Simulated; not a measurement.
**Geometry relaxation, with input and output: Sn₃H (part 1 of 3)**

Sn₃H (slab, 32 atoms in the cell), computed with DFT LDA, scalar-relativistic, plane waves, PAW, no spin polarisation.

The structure derives from an entry of the Crystallography Open Database. The input holds or restrains some coordinates. Forces given for the steps count only the free coordinates. Figures and captions count atoms from 1; the log counts them from 0 in places.

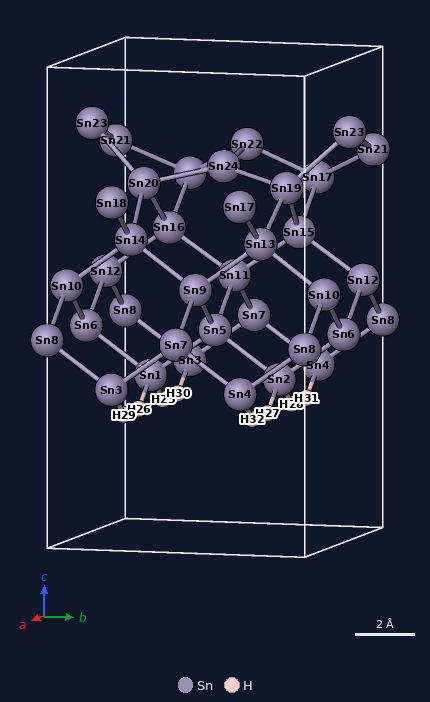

Fig. 1: The structure as given in the input (ball-and-stick view of the cell of the calculation, with the vacuum cut short, seen slightly off an axis; atoms are numbered from 1 in the order of the input). An atom can appear more than once, as a periodic image.

## The input
```yaml
crystal:
  lattice:
    - [9.1557438523, 0.0, 0.0]
    - [0.0, 9.1557438523, 0.0]
    - [0.0, 0.0, 21.9587471797]
  atoms:
    - { symbol: Sn, position: [0.5, 0.25, 0.2284345474] }
    - { symbol: Sn, position: [0.5, 0.75, 0.2284345474] }
    - { symbol: Sn, position: [0.0, 0.25, 0.2284345474] }
    - { symbol: Sn, position: [0.0, 0.75, 0.2284345474] }
    - { symbol: Sn, position: [0.5, 0.5, 0.3021419465] }
    - { symbol: Sn, position: [0.5, 0.0, 0.3021419465] }
    - { symbol: Sn, position: [0.0, 0.5, 0.3021419465] }
    - { symbol: Sn, position: [0.0, 0.0, 0.3021419465] }
    - { symbol: Sn, position: [0.75, 0.5, 0.3758493455] }
    - { symbol: Sn, position: [0.75, 0.0, 0.3758493455] }
    - { symbol: Sn, position: [0.25, 0.5, 0.3758493455] }
    - { symbol: Sn, position: [0.25, 0.0, 0.3758493455] }
    - { symbol: Sn, position: [0.7443517616, 0.7518467639, 0.4507818634] }
    - { symbol: Sn, position: [0.7443517616, 0.2481532361, 0.4507818634] }
    - { symbol: Sn, position: [0.2543732459, 0.7522508941, 0.4470060671] }
    - { symbol: Sn, position: [0.2543732459, 0.2477491059, 0.4470060671] }
    - { symbol: Sn, position: [0.0016605097, 0.7480257751, 0.5207745175] }
    - { symbol: Sn, position: [0.0016605097, 0.2519742249, 0.5207745175] }
    - { symbol: Sn, position: [0.4974208951, 0.7773429536, 0.5272212634] }
    - { symbol: Sn, position: [0.4974208951, 0.2226570464, 0.5272212634] }
    - { symbol: Sn, position: [0.1208249641, 0.0, 0.5731971947] }
    - { symbol: Sn, position: [0.0899294942, 0.5, 0.5731971947] }
    - { symbol: Sn, position: [0.4253760471, 0.0, 0.6145182064] }
    - { symbol: Sn, position: [0.3865674807, 0.5, 0.5523502496] }
    - { symbol: H, position: [0.3452930074, 0.25, 0.1833836842] }
    - { symbol: H, position: [0.6538349375, 0.25, 0.1826399267] }
    - { symbol: H, position: [0.6538349375, 0.75, 0.1826399267] }
    - { symbol: H, position: [0.3452930074, 0.75, 0.1833836842] }
    - { symbol: H, position: [-0.1538349375, 0.25, 0.1826399267] }
    - { symbol: H, position: [0.1547069926, 0.25, 0.1833836842] }
    - { symbol: H, position: [0.1547069926, 0.75, 0.1833836842] }
    - { symbol: H, position: [-0.1538349375, 0.75, 0.1826399267] }
basis:
  ecutwfc: 420
kpoints:
  mp_grid: { grid: [3, 3, 1] }
hamiltonian:
  xc: lda
scf:
  occupations: { method: gaussian, width: 0.05 }
output:
  forces: true
  eigenvalues: true
  write_density: true
  write_potential: true
  elf: true
  volumetric_format: npy
relax:
  adjacent_minimum: "off"
  f_tol: 0.03
  max_steps: 30
  constraints:
    - { sites: [0, 1, 2, 3, 4, 5, 6, 7, 8, 9, 10, 11, 24, 25, 26, 27, 28, 29, 30, 31] }
    - { sites: [20, 21], fix: z }
efield:
  axis: 3
  dipole_correction: true
  ramp_width: 0.04
```

Command:
```bash
dft run input.yaml --threads 4 --pin off --max-ram 12288MiB --backend cpu --events-out ev --progress --plain --runs-dir out
```

## What the program printed
```
Engine: dft, aarch64-unknown-linux-gnu
Pseudopotentials: kind: paw
Pseudopotential: Sn, paw, valence charge 14, recommended cutoff 420 eV (normal), Sn.paw
Pseudopotential: H, paw, valence charge 1, recommended cutoff 420 eV (normal), H.paw
Functional definition: SPW92
  exchange = slater_x
  correlation = pw_c
Crystal: 32 atoms, lattice volume = 1840.750 Å³
Basis set: ecut = 420 eV, 35989 PW (Γ)
Bands: 207, of which v1, the nominal top of the filled ones, is band 172 counted from 1 (171 counted from 0)
Symmetry: 2 space group operations
Space group: Pm (ITA 6), of the structure as read, at distance tolerance 1.2e-4 Å
k-points: 4 of 9 (time reversal used)
Non-local potential: Sn, projectors of the file, l = 0: 2, l = 1: 2, l = 2: 2, l = 3: 2
Non-local potential: H, projectors of the file, l = 0: 2, l = 1: 1
PAW form: soft (Blöchl's): semilocal exchange-correlation on the pseudo side does not see the compensation charge
PAW frozen core: Sn, regenerated for the run's functional, and the local potential with it (the file was generated under x = pbe(κ = 0.804, μ = 0.2195149727645171), c = pbe(β = 0.06672455060314922))
PAW one-centre angular grid: Sn, 590 points (default); XC on 64 Gauss nodes
PAW one-centre angular grid: H, 110 points (default); XC on 64 Gauss nodes
Initial density: superposition of atomic densities (neutral atoms: chi_scale 0, normalization atom), corrected by the library's trained network
Initial wavefunctions: pseudopotential atomic-orbital guess
Functional: x = slater, c = lda
SCF iter   1: F=—  HF=-141225.393308 eV  |F-HF|=—  |Δ(HF+E_count)|=         —  Δρ=5.21e-3  dr2=7.24e-1  ethr=1.77e-3  p=0.025 e·Å  D=2.41e-3 V/Å  ΔV_dip=-0.05 eV  dr2_dipole=1.24e-1  V_vac-E_F(+/−)=4.69/4.74 eV  ⟨swp⟩=6.5  Hψ=3228  notcnv=0  defer=57
efield: sawtooth ramp at fractional position 0.8786 (placed from the atoms, in the widest stretch of the axis that holds none; the zero of the levels goes with the place), width 0.0400; the density the first Hamiltonian is built on has a dipole p = 0.025 e·Å; the dipole correction subtracts the counter field D = 2.41e-3 V/Å, which shifts the + side's vacuum level by -0.05 eV against the − side's; the planar-averaged density in the ramp window peaks in size at 1.5e-5 e/Å³
preconditioner: auto → LDOS  [metal: Δε(μ)=0.032 eV  Ē_g=18.805 eV  σ=0.050 eV  W_gap=0.35  n_scr=258 (ndim 8)  ℏωp=16.1 eV  f_vac=0.515  D(μ)=14.44/eV (n_scr^D=56)  β→1.0]
SCF iter   2: F=—  HF=-141225.328274 eV  |F-HF|=—  |Δ(HF+E_count)|=   6.50e-2  Δρ=2.85e-3  dr2=2.70e-1  ethr=2.10e-4  p=0.009 e·Å  D=9.33e-4 V/Å  ΔV_dip=-0.02 eV  dr2_dipole=2.93e-3  V_vac-E_F(+/−)=4.47/4.49 eV  ⟨swp⟩=3.0  Hψ=1761  notcnv=0  defer=113
SCF iter   3: F=—  HF=-141225.246244 eV  |F-HF|=—  |Δ(HF+E_count)|=   8.20e-2  Δρ=8.18e-4  dr2=6.89e-2  ethr=7.84e-5  p=0.078 e·Å  D=7.68e-3 V/Å  ΔV_dip=-0.17 eV  dr2_dipole=1.08e-2  V_vac-E_F(+/−)=4.49/4.65 eV  ⟨swp⟩=3.0  Hψ=1516  notcnv=0  defer=113
SCF iter   4: F=—  HF=-141225.239576 eV  |F-HF|=—  |Δ(HF+E_count)|=   6.67e-3  Δρ=4.84e-4  dr2=2.64e-2  ethr=2.00e-5  p=0.073 e·Å  D=7.13e-3 V/Å  ΔV_dip=-0.16 eV  dr2_dipole=7.43e-3  V_vac-E_F(+/−)=4.45/4.61 eV  ⟨swp⟩=2.0  Hψ=958  notcnv=0  defer=113
SCF iter   5: F=—  HF=-141225.236631 eV  |F-HF|=—  |Δ(HF+E_count)|=   2.95e-3  Δρ=3.07e-4  dr2=1.02e-2  ethr=7.67e-6  p=0.096 e·Å  D=9.41e-3 V/Å  ΔV_dip=-0.21 eV  dr2_dipole=1.27e-3  V_vac-E_F(+/−)=4.42/4.63 eV  ⟨swp⟩=2.0  Hψ=851  notcnv=0  defer=113
SCF iter   6: F=—  HF=-141225.235747 eV  |F-HF|=—  |Δ(HF+E_count)|=   8.84e-4  Δρ=1.92e-4  dr2=2.84e-3  ethr=2.98e-6  p=0.103 e·Å  D=1.01e-2 V/Å  ΔV_dip=-0.22 eV  dr2_dipole=6.19e-4  V_vac-E_F(+/−)=4.41/4.63 eV  ⟨swp⟩=2.0  Hψ=877  notcnv=0  defer=113
SCF iter   7: F=—  HF=-141225.235457 eV  |F-HF|=—  |Δ(HF+E_count)|=   2.89e-4  Δρ=1.09e-4  dr2=8.21e-4  ethr=8.24e-7  p=0.112 e·Å  D=1.10e-2 V/Å  ΔV_dip=-0.24 eV  dr2_dipole=9.62e-6  V_vac-E_F(+/−)=4.40/4.64 eV  ⟨swp⟩=2.0  Hψ=843  notcnv=0  defer=113
SCF iter   8: F=—  HF=-141225.235409 eV  |F-HF|=—  |Δ(HF+E_count)|=   4.89e-5  Δρ=6.93e-5  dr2=3.68e-4  ethr=2.39e-7  p=0.110 e·Å  D=1.09e-2 V/Å  ΔV_dip=-0.24 eV  dr2_dipole=1.81e-5  V_vac-E_F(+/−)=4.40/4.64 eV  ⟨swp⟩=2.0  Hψ=862  notcnv=0  defer=113
SCF iter   9: F=—  HF=-141225.235380 eV  |F-HF|=—  |Δ(HF+E_count)|=   2.88e-5  Δρ=3.86e-5  dr2=1.10e-4  ethr=1.07e-7  p=0.110 e·Å  D=1.08e-2 V/Å  ΔV_dip=-0.24 eV  dr2_dipole=1.81e-6  V_vac-E_F(+/−)=4.41/4.65 eV  ⟨swp⟩=2.0  Hψ=874  notcnv=0  defer=113
SCF iter  10: F=—  HF=-141225.235372 eV  |F-HF|=—  |Δ(HF+E_count)|=   8.16e-6  Δρ=2.35e-5  dr2=4.44e-5  ethr=3.20e-8  p=0.109 e·Å  D=1.07e-2 V/Å  ΔV_dip=-0.24 eV  dr2_dipole=9.38e-7  V_vac-E_F(+/−)=4.41/4.65 eV  ⟨swp⟩=2.0  Hψ=875  notcnv=0  defer=113
SCF iter  11: F=-141225.235357 eV  HF=-141225.235370 eV  |F-HF|=1.26e-5  |Δ(HF+E_count)|=   2.06e-6  Δρ=1.45e-5  dr2=1.63e-5  ethr=6.54e-9  p=0.109 e·Å  D=1.07e-2 V/Å  ΔV_dip=-0.24 eV  dr2_dipole=6.47e-7  V_vac-E_F(+/−)=4.41/4.65 eV  ⟨swp⟩=24.0  Hψ=9748  notcnv=0
SCF 1 converged in 11 iterations: F = -141225.235357 eV  dr2 = 1.63e-5
  greatest PAW one-centre occupation: 0.992 electrons in one spin orbital (limit 2), on the Sn atom at site 20 (counted from 0), in its partial waves of l = 2
relax step   1: F+E_penalty+E_count = -141225.23535695 eV  Δ(F+E_penalty+E_count) = +0.000e0 eV  max|allowed force component| = 6.781e-1 eV/Å  Δτ_max = 0.0000 Å  (11 SCF iters, dr2 threshold 2.25e-5 eV, accepted)
Initial density: handed on by an earlier stage of this run
Initial wavefunctions: those handed on with the density
iter 1 solved again at ethr=4.47e-5 eV; its pass at ethr=3.10e-3 eV (dr2=1.54e-1 eV) is discarded
SCF iter   1: F=—  HF=-141225.263947 eV  |F-HF|=—  |Δ(HF+E_count)|=         —  Δρ=2.26e-3  dr2=1.55e-1  ethr=4.47e-5  p=0.109 e·Å  D=1.07e-2 V/Å  ΔV_dip=-0.24 eV  dr2_dipole=2.08e-3  V_vac-E_F(+/−)=4.36/4.59 eV  ⟨swp⟩=1.8  Hψ=2868  notcnv=0  defer=117
efield: sawtooth ramp at fractional position 0.8786 (handed on by an earlier solve), width 0.0400; the density the first Hamiltonian is built on has a dipole p = 0.109 e·Å; the dipole correction subtracts the counter field D = 1.07e-2 V/Å, which shifts the + side's vacuum level by -0.24 eV against the − side's; the planar-averaged density in the ramp window peaks in size at 2.4e-6 e/Å³
preconditioner: auto → LDOS  [insulator: Δε(μ)=0.081 eV  Ē_g=18.840 eV  σ=0.050 eV  W_gap=0.68  n_scr=258 (ndim 8)  ℏωp=16.1 eV  f_vac=0.514  D(μ)=9.59/eV (n_scr^D=30)  ε∞_Penn≈1.7  β→1.0]
SCF iter   2: F=—  HF=-141225.247179 eV  |F-HF|=—  |Δ(HF+E_count)|=   1.68e-2  Δρ=1.25e-3  dr2=6.61e-2  ethr=4.47e-5  p=0.133 e·Å  D=1.31e-2 V/Å  ΔV_dip=-0.29 eV  dr2_dipole=8.89e-4  V_vac-E_F(+/−)=4.32/4.60 eV  ⟨swp⟩=3.0  Hψ=1407  notcnv=0  defer=117
SCF iter   3: F=—  HF=-141225.235645 eV  |F-HF|=—  |Δ(HF+E_count)|=   1.15e-2  Δρ=6.53e-4  dr2=3.54e-2  ethr=1.92e-5  p=0.111 e·Å  D=1.09e-2 V/Å  ΔV_dip=-0.24 eV  dr2_dipole=7.93e-4  V_vac-E_F(+/−)=4.35/4.59 eV  ⟨swp⟩=2.2  Hψ=1417  notcnv=0  defer=117
SCF iter   4: F=—  HF=-141225.231746 eV  |F-HF|=—  |Δ(HF+E_count)|=   3.90e-3  Δρ=4.37e-4  dr2=1.45e-2  ethr=1.03e-5  p=0.116 e·Å  D=1.14e-2 V/Å  ΔV_dip=-0.25 eV  dr2_dipole=7.41e-4  V_vac-E_F(+/−)=4.34/4.59 eV  ⟨swp⟩=2.0  Hψ=853  notcnv=0  defer=117
SCF iter   5: F=—  HF=-141225.230803 eV  |F-HF|=—  |Δ(HF+E_count)|=   9.43e-4  Δρ=2.98e-4  dr2=7.81e-3  ethr=4.23e-6  p=0.115 e·Å  D=1.13e-2 V/Å  ΔV_dip=-0.25 eV  dr2_dipole=3.53e-4  V_vac-E_F(+/−)=4.34/4.59 eV  ⟨swp⟩=2.2  Hψ=1072  notcnv=0  defer=117
SCF iter   6: F=—  HF=-141225.229657 eV  |F-HF|=—  |Δ(HF+E_count)|=   1.15e-3  Δρ=1.42e-4  dr2=2.06e-3  ethr=2.27e-6  p=0.120 e·Å  D=1.18e-2 V/Å  ΔV_dip=-0.26 eV  dr2_dipole=1.62e-4  V_vac-E_F(+/−)=4.35/4.61 eV  ⟨swp⟩=2.0  Hψ=864  notcnv=0  defer=117
SCF iter   7: F=—  HF=-141225.229451 eV  |F-HF|=—  |Δ(HF+E_count)|=   2.06e-4  Δρ=8.03e-5  dr2=6.77e-4  ethr=5.97e-7  p=0.119 e·Å  D=1.17e-2 V/Å  ΔV_dip=-0.26 eV  dr2_dipole=1.88e-4  V_vac-E_F(+/−)=4.35/4.60 eV  ⟨swp⟩=2.0  Hψ=859  notcnv=0  defer=117
SCF iter   8: F=—  HF=-141225.229388 eV  |F-HF|=—  |Δ(HF+E_count)|=   6.28e-5  Δρ=4.82e-5  dr2=2.35e-4  ethr=1.97e-7  p=0.122 e·Å  D=1.20e-2 V/Å  ΔV_dip=-0.26 eV  dr2_dipole=1.77e-5  V_vac-E_F(+/−)=4.35/4.61 eV  ⟨swp⟩=2.0  Hψ=848  notcnv=0  defer=117
SCF iter   9: F=—  HF=-141225.229357 eV  |F-HF|=—  |Δ(HF+E_count)|=   3.11e-5  Δρ=2.95e-5  dr2=5.85e-5  ethr=6.84e-8  p=0.122 e·Å  D=1.20e-2 V/Å  ΔV_dip=-0.26 eV  dr2_dipole=1.47e-5  V_vac-E_F(+/−)=4.34/4.61 eV  ⟨swp⟩=2.0  Hψ=851  notcnv=0  defer=117
SCF iter  10: F=-141225.229351 eV  HF=-141225.229355 eV  |F-HF|=4.05e-6  |Δ(HF+E_count)|=   2.34e-6  Δρ=1.40e-5  dr2=9.95e-6  ethr=8.35e-9  p=0.123 e·Å  D=1.21e-2 V/Å  ΔV_dip=-0.27 eV  dr2_dipole=4.43e-7  V_vac-E_F(+/−)=4.34/4.61 eV  ⟨swp⟩=22.0  Hψ=9327  notcnv=0
SCF 2 converged in 10 iterations: F = -141225.229351 eV  dr2 = 9.95e-6
  greatest PAW one-centre occupation: 0.992 electrons in one spin orbital (limit 2), on the Sn atom at site 22 (counted from 0), in its partial waves of l = 2
relax step   2: F+E_penalty+E_count = -141225.22935069 eV  Δ(F+E_penalty+E_count) = +6.006e-3 eV  max|allowed force component| = 4.292e-1 eV/Å  Δτ_max = 0.1807 Å  (10 SCF iters, dr2 threshold 2.87e-5 eV, rejected (line search))
SCF iter   1: F=—  HF=-141225.335164 eV  |F-HF|=—  |Δ(HF+E_count)|=         —  Δρ=1.24e-3  dr2=4.06e-2  ethr=1.45e-4  p=0.123 e·Å  D=1.21e-2 V/Å  ΔV_dip=-0.27 eV  dr2_dipole=2.70e-4  V_vac-E_F(+/−)=4.37/4.64 eV  ⟨swp⟩=5.0  Hψ=2178  notcnv=0  defer=117
efield: sawtooth ramp at fractional position 0.8786 (handed on by an earlier solve), width 0.0400; the density the first Hamiltonian is built on has a dipole p = 0.123 e·Å; the dipole correction subtracts the counter field D = 1.21e-2 V/Å, which shifts the + side's vacuum level by -0.27 eV against the − side's; the planar-averaged density in the ramp window peaks in size at 2.0e-6 e/Å³
preconditioner: auto → LDOS  [metal: Δε(μ)=0.022 eV  Ē_g=18.850 eV  σ=0.050 eV  W_gap=0.24  n_scr=258 (ndim 8)  ℏωp=16.1 eV  f_vac=0.513  D(μ)=15.11/eV (n_scr^D=56)  β→1.0]
SCF iter   2: F=—  HF=-141225.328893 eV  |F-HF|=—  |Δ(HF+E_count)|=   6.27e-3  Δρ=6.26e-4  dr2=1.43e-2  ethr=1.18e-5  p=0.113 e·Å  D=1.11e-2 V/Å  ΔV_dip=-0.24 eV  dr2_dipole=2.54e-4  V_vac-E_F(+/−)=4.39/4.63 eV  ⟨swp⟩=2.0  Hψ=1645  notcnv=0  defer=117
SCF iter   3: F=—  HF=-141225.326548 eV  |F-HF|=—  |Δ(HF+E_count)|=   2.35e-3  Δρ=3.37e-4  dr2=8.32e-3  ethr=4.15e-6  p=0.121 e·Å  D=1.19e-2 V/Å  ΔV_dip=-0.26 eV  dr2_dipole=9.64e-5  V_vac-E_F(+/−)=4.38/4.64 eV  ⟨swp⟩=2.0  Hψ=1388  notcnv=0  defer=117
SCF iter   4: F=—  HF=-141225.325772 eV  |F-HF|=—  |Δ(HF+E_count)|=   7.76e-4  Δρ=2.20e-4  dr2=3.50e-3  ethr=2.42e-6  p=0.118 e·Å  D=1.16e-2 V/Å  ΔV_dip=-0.26 eV  dr2_dipole=3.05e-5  V_vac-E_F(+/−)=4.39/4.64 eV  ⟨swp⟩=2.0  Hψ=836  notcnv=0  defer=117
SCF iter   5: F=—  HF=-141225.325601 eV  |F-HF|=—  |Δ(HF+E_count)|=   1.71e-4  Δρ=1.64e-4  dr2=2.19e-3  ethr=1.02e-6  p=0.121 e·Å  D=1.19e-2 V/Å  ΔV_dip=-0.26 eV  dr2_dipole=1.08e-4  V_vac-E_F(+/−)=4.39/4.65 eV  ⟨swp⟩=2.2  Hψ=1371  notcnv=0  defer=117
SCF iter   6: F=—  HF=-141225.325303 eV  |F-HF|=—  |Δ(HF+E_count)|=   2.97e-4  Δρ=6.34e-5  dr2=4.32e-4  ethr=6.37e-7  p=0.118 e·Å  D=1.16e-2 V/Å  ΔV_dip=-0.25 eV  dr2_dipole=3.97e-5  V_vac-E_F(+/−)=4.39/4.64 eV  ⟨swp⟩=2.0  Hψ=855  notcnv=0  defer=117
SCF iter   7: F=—  HF=-141225.325263 eV  |F-HF|=—  |Δ(HF+E_count)|=   4.01e-5  Δρ=3.55e-5  dr2=1.42e-4  ethr=1.25e-7  p=0.118 e·Å  D=1.16e-2 V/Å  ΔV_dip=-0.26 eV  dr2_dipole=3.73e-5  V_vac-E_F(+/−)=4.39/4.64 eV  ⟨swp⟩=2.0  Hψ=856  notcnv=0  defer=117
SCF iter   8: F=—  HF=-141225.325243 eV  |F-HF|=—  |Δ(HF+E_count)|=   1.99e-5  Δρ=2.08e-5  dr2=5.25e-5  ethr=4.12e-8  p=0.117 e·Å  D=1.15e-2 V/Å  ΔV_dip=-0.25 eV  dr2_dipole=8.98e-6  V_vac-E_F(+/−)=4.39/4.64 eV  ⟨swp⟩=2.0  Hψ=855  notcnv=0  defer=117
SCF iter   9: F=—  HF=-141225.325447 eV  |F-HF|=—  |Δ(HF+E_count)|=   2.04e-4  Δρ=1.43e-5  dr2=1.76e-5  ethr=1.53e-8  p=0.117 e·Å  D=1.15e-2 V/Å  ΔV_dip=-0.25 eV  dr2_dipole=4.58e-6  V_vac-E_F(+/−)=4.39/4.64 eV  ⟨swp⟩=2.0  Hψ=857  notcnv=0  defer=117
SCF iter  10: F=—  HF=-141225.325446 eV  |F-HF|=—  |Δ(HF+E_count)|=   9.89e-7  Δρ=8.61e-6  dr2=5.98e-6  ethr=5.12e-9  p=0.116 e·Å  D=1.14e-2 V/Å  ΔV_dip=-0.25 eV  dr2_dipole=4.67e-7  V_vac-E_F(+/−)=4.39/4.64 eV  ⟨swp⟩=2.0  Hψ=860  notcnv=0  defer=117
SCF iter  11: F=—  HF=-141225.325446 eV  |F-HF|=—  |Δ(HF+E_count)|=   3.64e-7  Δρ=4.18e-6  dr2=9.47e-7  ethr=1.74e-9  p=0.116 e·Å  D=1.14e-2 V/Å  ΔV_dip=-0.25 eV  dr2_dipole=9.44e-8  V_vac-E_F(+/−)=4.39/4.64 eV  ⟨swp⟩=2.0  Hψ=860  notcnv=0  defer=117
SCF iter  12: F=—  HF=-141225.325446 eV  |F-HF|=—  |Δ(HF+E_count)|=   5.34e-8  Δρ=2.15e-6  dr2=1.99e-7  ethr=2.75e-10  p=0.116 e·Å  D=1.14e-2 V/Å  ΔV_dip=-0.25 eV  dr2_dipole=2.22e-9  V_vac-E_F(+/−)=4.39/4.64 eV  ⟨swp⟩=2.0  Hψ=921  notcnv=0  defer=117
SCF iter  13: F=-141225.325446 eV  HF=-141225.325446 eV  |F-HF|=1.60e-8  |Δ(HF+E_count)|=   8.85e-8  Δρ=1.02e-6  dr2=5.79e-8  ethr=2.91e-11  p=0.116 e·Å  D=1.14e-2 V/Å  ΔV_dip=-0.25 eV  dr2_dipole=6.86e-10  V_vac-E_F(+/−)=4.39/4.64 eV  ⟨swp⟩=19.8  Hψ=6677  notcnv=0
SCF 3 converged in 13 iterations: F = -141225.325446 eV  dr2 = 5.79e-8
relax step   3: F+E_penalty+E_count = -141225.32544618 eV  Δ(F+E_penalty+E_count) = -9.009e-2 eV  max|allowed force component| = 5.265e-2 eV/Å  Δτ_max = 0.0869 Å  (13 SCF iters, accepted)
```

Cost: the LDA relaxation behind this (32 atoms in its input) took 6.1 min of wall time on 4 threads of Arm Neoverse V1, with a peak memory of 5.6 GiB. The host was shared, so the time is rough. The program was a development build.
